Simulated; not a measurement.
# MoS₂, MoSe₂ and MoTe₂ side by side

MoS₂, MoSe₂ and MoTe₂ in single layers of one structure, each computed with PBE and spin–orbit coupling. They differ in one element alone, S, Se and Te, which stand in one column of the periodic table. Each panel has its zero at its own valence-band top.

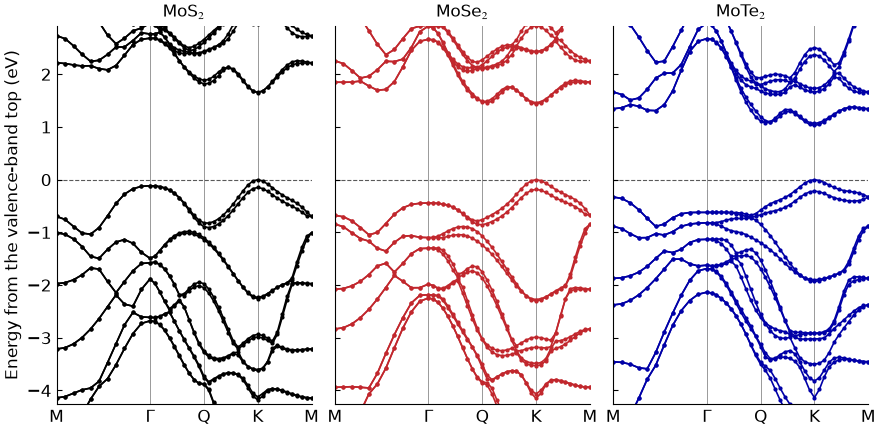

| compound | a (Å) | gap on the path (eV) | kind | valence top | conduction bottom |
| --- | --- | --- | --- | --- | --- |
| MoS₂ | 3.17 | 1.65 | direct | K | K |
| MoSe₂ | 3.29 | 1.44 | direct | K | K |
| MoTe₂ | 3.52 | 1.03 | direct | K | K |

From MoS₂ to MoTe₂ the gap falls at each step, from 1.65 to 1.03 eV. All three gaps are direct on this path. Spin–orbit coupling is included.

Wall times of the underlying runs (SCF and bands, PBE, spin-orbit, 3 atoms, k-mesh 12×12×1, cutoff 420 eV), on shared hosts:

| formula | hardware | wall time |
| --- | --- | --- |
| MoS2 | 4 threads of Intel Xeon at 2.50GHz (Skylake/Cascade Lake) | 64 s |
| MoSe2 | 4 threads of Intel Xeon at 2.50GHz (Skylake/Cascade Lake) | 1.7 min |
| Te2Mo | 4 threads of Arm Neoverse V1 | 1.8 min |
